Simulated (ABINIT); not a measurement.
# Quasiparticle gap of BP (P6_3mc) in ABINIT

How does a plane-wave GW calculation on BP (P6_3mc) run from the first input to the gap?

Calculated with ABINIT 10.8.3; LDA and many-body steps on it, plane waves.

**1. Starting point**

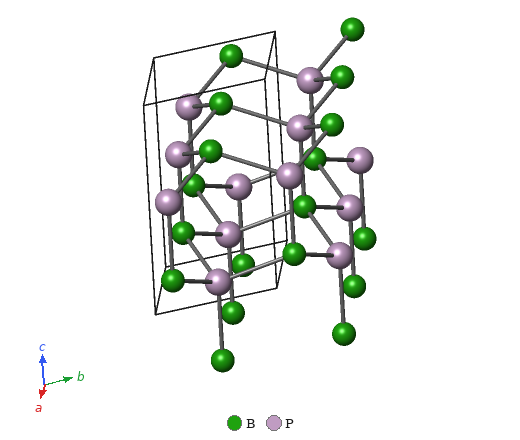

The cell as given, slightly off an axis (boron green, phosphorus pink). 3×2×1 cells are drawn. Some periodic images of atoms are drawn too.

The cell and positions are those that the Materials Project relaxed with its own functionals (PBE, PBE+U or r2SCAN), kept fixed. This is not the form that BP usually takes at ambient conditions.

**2. Ground state**

This step: ABINIT 10.8.3; DFT, LDA, plane waves, norm-conserving pseudopotentials.

The ground-state density comes first.

Input file run.abi:

```
acell 3*1.0 Angstrom
rprim 
  3.188315636131 0.000000000018 0.000000000000
  -1.594157818081 2.761162336164 0.000000000000
  0.000000000000 0.000000000000 5.290073530000
ntypat 2
znucl 5 15
natom 4
typat 1 1 2 2
xred 
  0.666666666667 0.333333333333 0.500407340000
  0.333333333333 0.666666666667 0.000407340000
  0.666666666667 0.333333333333 0.874592660000
  0.333333333333 0.666666666667 0.374592660000
pp_dirpath "pseudos"
pseudos "B.upf, P.upf"
ecut 34
ngkpt 6 6 4
nshiftk 1
shiftk 0 0 0
kptopt 1
chksymbreak 0
nband 14
occopt 1
tolvrs 1e-10
nstep 60
prtwf 0
optforces 0
optstress 0
indata_prefix "in"
outdata_prefix "out"
tmpdata_prefix "tmp"
```

Launch:

```bash
$ OMP_NUM_THREADS=1 mpirun -n 4 abinit run.abi > log
```

Numbers of over 12 decimals in the logs are rounded to 6 here.

Output:

```text
.Version 10.8.3 of ABINIT. v10.8.2 released Aug 2026.

 Symmetries : space group P6_3 m c (#186); Bravais hP (primitive hexag.)
================================================================================
 Values of the parameters that define the memory need of the present run
     intxc =       0    ionmov =       0      iscf =       7    lmnmax =       6
     lnmax =       6     mgfft =      54  mpssoang =       3    mqgrid =    3001
     natom =       4  nloc_mem =       1    nspden =       1   nspinor =       1
    nsppol =       1      nsym =      12    n1xccc =    2501    ntypat =       2
    occopt =       1   xclevel =       1
-    mband =          14        mffmem =           1         mkmem =           6
       mpw =        2997          nfft =       55296          nkpt =          21
================================================================================
  Rough estimation (10% accuracy) of disk space for files :
================================================================================

--------------------------------------------------------------------------------
------------- Echo of variables that govern the present computation ------------
--------------------------------------------------------------------------------
 -outvars: echo values of preprocessed input variables --------
            acell      1.8897261259E+00  1.8897261259E+00  1.8897261259E+00 Bohr

      chksymbreak           0
             ecut      3.40000000E+01 Hartree
-          fftalg         312

              ixc       -1012
              kpt      0.00000000E+00  0.00000000E+00  0.00000000E+00
                       1.66666667E-01  0.00000000E+00  0.00000000E+00
                       3.33333333E-01  0.00000000E+00  0.00000000E+00
                       5.00000000E-01  0.00000000E+00  0.00000000E+00
                       1.66666667E-01  1.66666667E-01  0.00000000E+00
                       3.33333333E-01  1.66666667E-01  0.00000000E+00
                       3.33333333E-01  3.33333333E-01  0.00000000E+00
                       0.00000000E+00  0.00000000E+00  2.50000000E-01
                       1.66666667E-01  0.00000000E+00  2.50000000E-01
   [... 10 further rows ...]
                       3.33333333E-01  1.66666667E-01  5.00000000E-01
                       3.33333333E-01  3.33333333E-01  5.00000000E-01
         kptrlatt        6    0    0      0    6    0      0    0    4
          kptrlen      3.61502601E+01
P           mkmem           6
            natom           4
            nband          14
            ngfft          32      32      54
             nkpt          21
            nstep          60
             nsym          12
           ntypat           2
              occ      2.000000  2.000000  2.000000  2.000000  2.000000  2.000000
                       2.000000  2.000000  0.000000  0.000000  0.000000  0.000000
                       0.000000  0.000000
        optforces           0
        optstress           0
            prtwf           0
            rprim      3.1883156361E+00  1.8000000000E-11  0.0000000000E+00
[...]
spgroup         186

           tolvrs      1.00000000E-10

             xred      6.6666666667E-01  3.3333333333E-01  5.0040734000E-01
[...]
znucl        5.00000   15.00000

================================================================================

 chkinp: Checking input parameters for consistency.

================================================================================
== DATASET  1 ==================================================================
-   mpi_nproc: 4, omp_nthreads: 1 (-1 if OMP is not activated)

--- !DatasetInfo
iteration_state: {dtset: 1, }
dimensions: {natom: 4, nkpt: 21, mband: 14, nsppol: 1, nspinor: 1, nspden: 1, mpw: 2997, }
cutoff_energies: {ecut:  34.0, pawecutdg:  -1.0, }
electrons: {nelect:   1.60000000E+01, charge:   0.00000000E+00, occopt:   1.00000000E+00, tsmear:   1.00000000E-02, }

 Real(R)+Recip(G) space primitive vectors, cartesian coordinates (Bohr,Bohr^-1):
 R(1)=  6.0250434  0.0000000  0.0000000  G(1)=  0.1659739  0.0958251  0.0000000
 R(2)= -3.0125217  5.2178406  0.0000000  G(2)=  0.0000000  0.1916502  0.0000000
 R(3)=  0.0000000  0.0000000  9.9967902  G(3)=  0.0000000  0.0000000  0.1000321
 Unit cell volume ucvol=  3.1427625E+02 bohr^3
 Angles (23,13,12)=  9.00000000E+01  9.00000000E+01  1.20000000E+02 degrees

 getcut: wavevector=  0.0000  0.0000  0.0000  ngfft=  32  32  54
         ecut(hartree)=     34.000   => boxcut(ratio)=   2.02342

--- Pseudopotential description ------------------------------------------------
- B Generated using ONCVPSP code by D. R. Hamann
-  5.00000   3.00000  180309                  znucl, zion, pspdat
12 -1012 1 -1 1498                            pspcod,pspxc,lmax,lloc,mmax
     nproj     2     2     0
  pspatm : epsatm=    3.19369156
         --- l  ekb(1:nproj) -->
[...]
pspatm: atomic psp has been read  and splines computed

- P Generated using ONCVPSP code by D. R. Hamann
- 15.00000   5.00000  180309                  znucl, zion, pspdat
12 -1012 2 -1 1298                            pspcod,pspxc,lmax,lloc,mmax
     nproj     2     2     2
  pspatm : epsatm=    7.03163270
         --- l  ekb(1:nproj) -->
[...]
pspatm: atomic psp has been read  and splines computed

   3.27210376E+02                                ecore*ucvol(ha*bohr**3)
--------------------------------------------------------------------------------

_setup2: Arith. and geom. avg. npw (full set) are    2977.063    2977.047

================================================================================

--- !BeginCycle
iteration_state: {dtset: 1, }
solver: {iscf: 7, nstep: 60, nline: 4, wfoptalg: 0, }
tolerances: {tolvrs: 1.00E-10, }

     iter   Etot(hartree)      deltaE(h)  residm     vres2
 ETOT  1  -19.827156507238    -1.983E+01 5.369E-02 1.878E+02
 ETOT  2  -19.877764824119    -5.061E-02 1.977E-02 3.729E+01
 ETOT  3  -19.888714686027    -1.095E-02 2.617E-03 4.164E-01
 ETOT  4  -19.888810480977    -9.579E-05 9.838E-04 4.686E-03
 ETOT  5  -19.888810859503    -3.785E-07 1.262E-04 2.635E-05
 ETOT  6  -19.888810861572    -2.069E-09 4.007E-05 1.696E-07
 ETOT  7  -19.888810861593    -2.103E-11 3.982E-05 1.228E-09
 ETOT  8  -19.888810861593    -6.750E-14 3.483E-05 1.236E-11

 At SCF step    8       vres2   =  1.24E-11 < tolvrs=  1.00E-10 =>converged.

--- !ResultsGS
iteration_state: {dtset: 1, }
comment   : Summary of ground state results
lattice_vectors:
- [  6.0250434,   0.0000000,   0.0000000, ]
- [ -3.0125217,   5.2178406,   0.0000000, ]
- [  0.0000000,   0.0000000,   9.9967902, ]
lattice_lengths: [   6.02504,    6.02504,    9.99679, ]
lattice_angles: [ 90.000,  90.000, 120.000, ] # degrees, (23, 13, 12)
lattice_volume:   3.1427625E+02
convergence: {deltae: -6.750E-14, res2:  1.236E-11, residm:  3.483E-05, diffor:  0.000E+00, }
etotal    :  -1.98888109E+01
entropy   :   0.00000000E+00
fermie    :   2.79400463E-01
cartesian_stress_tensor: null
pressure_GPa: null
xred      :
- [  6.6667E-01,   3.3333E-01,   5.0041E-01,  B]
- [  3.3333E-01,   6.6667E-01,   4.0734E-04,  B]
- [  6.6667E-01,   3.3333E-01,   8.7459E-01,  P]
- [  3.3333E-01,   6.6667E-01,   3.7459E-01,  P]
cartesian_forces: null
force_length_stats: {min: null, max: null, mean: null, }

 Integrated electronic density in atomic spheres:
 ------------------------------------------------
 Atom  Sphere_radius  Integrated_density
[...]
4        2.00000          2.93759312
================================================================================

 ----iterations are completed or convergence reached----

 Mean square residual over all n,k,spin=   21.375E-08; max=  34.828E-06
 reduced coordinates (array xred) for    4 atoms
       0.666666666667      0.333333333333      0.500407340000
       0.333333333333      0.666666666667      0.000407340000
       0.666666666667      0.333333333333      0.874592660000
       0.333333333333      0.666666666667      0.374592660000
 rms dE/dt=  0.0000E+00; max dE/dt=  0.0000E+00; dE/dt below (all hartree)
    1       0.000000000000      0.000000000000      0.000000000000
    2       0.000000000000      0.000000000000      0.000000000000
    3       0.000000000000      0.000000000000      0.000000000000
    4       0.000000000000      0.000000000000      0.000000000000

 cartesian coordinates (angstrom) at end:
    1      1.594158     0.920387     2.647192
    2     -1.033e-11     1.840775     0.00215486
    3      1.594158     0.920387     4.626659
    4     -1.033e-11     1.840775     1.981623
 length scales=  1.889726125908  1.889726125908  1.889726125908 bohr
              =  1.000000000000  1.000000000000  1.000000000000 angstroms
 prteigrs : about to open file out_EIG
 Fermi (or HOMO) energy (hartree) =   0.27940   Average Vxc (hartree)=  -0.40646
 Eigenvalues (hartree) for nkpt=  21  k points:
 kpt#   1, nband= 14, wtk=  0.00694, kpt=  0.0000  0.0000  0.0000 (reduced coord)
  -0.29922   -0.18008   -0.06422    0.20195    0.20195    0.26336    0.27940    0.27940
   0.37971    0.37971    0.39606    0.39734    0.49041    0.49041
 prteigrs : prtvol=0 or 1, do not print more k-points.

--- !EnergyTerms
iteration_state     : {dtset: 1, }
comment             : Components of total free energy in Hartree
kinetic             :  9.34439724051407E+00
hartree             :  1.27885844224506E+00
xc                  : -6.64642649999436E+00
Ewald energy        : -2.09813750347438E+01
psp_core            :  1.04115528193776E+00
local_psp           : -6.07266619318650E+00
non_local_psp       :  2.14724590163449E+00
total_energy        : -1.98888108615932E+01
total_energy_eV     : -5.41202114328076E+02
band_energy         :  4.85937099487991E-01

== END DATASET(S) ==============================================================
================================================================================

 -outvars: echo values of variables after computation  --------
           etotal     -1.9888810862E+01
            nband          14
             nkpt          21
          spgroup         186
 [... the other variables as echoed above ...]

 Calculation completed.
```

Wall time 6 s (4 MPI ranks of Arm Neoverse V2, shared host); peak memory 0.28 GiB; 24 s of CPU time.

This step gave:

- total energy: -541.2021 eV
- gap: 0.9249 eV
- k of the valence top: 0, 0, 0
- k of the conduction bottom: 0.3333, 0.3333, 0
- least direct gap: 2.730 eV

The gap is indirect, with the least direct gap 1.80 eV higher.

[end of part 1 of 3]

[Paths, hosts, dates, memory and timing lines, banners, echoed tables and standing remarks are left out of the program output.]

[Logs are printed without paths, hosts, clocks, repeated set-up lines and the standing remarks that a program may print on its own settings, such as how far it seeks lower states.]

[Runs of the session that timed out or met a known fault of the program may be left out.]

[Hosts, paths, dates, database ids (printed as entryN), source tags and the programs' standing remarks are cut or masked in the printed files.]

[G0W0 gaps are taken among the corrected bands and points alone; a level outside them can change the order at an edge.]

[Where the unnamed code stands beside ABINIT at settings called matched, ABINIT's density can come from a denser mesh and the files from another edition; pairs whose starting gaps differed by over 0.03 eV were left out, so agreement reads better than it is.]
